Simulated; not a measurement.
# Cu: crystal structure

Cu, cubic, space group Fm3̄m (No. 225), a = 3.630 Å. This is the relaxed structure, by PBE.

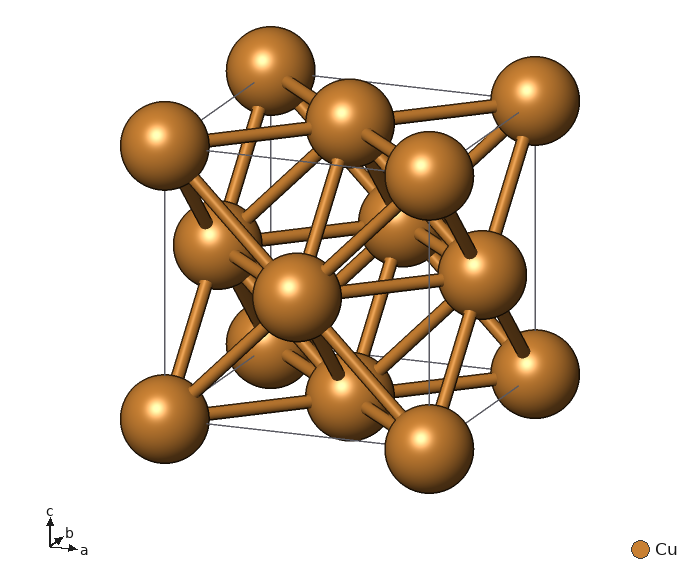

Thin lines mark the conventional cell.

Around each Cu lie twelve Cu, at the corners of a regular cuboctahedron, 2.57 Å away.

The conventional cell holds 4 formula units in 47.8 Å³, which makes a density of 8.82 g/cm³.

Run time: 2.4 s on 8 threads of Arm Neoverse N1, shared host (cell relaxation, PBE, Cu, 1 atom, k-mesh 18×18×18, cutoff 520 eV).
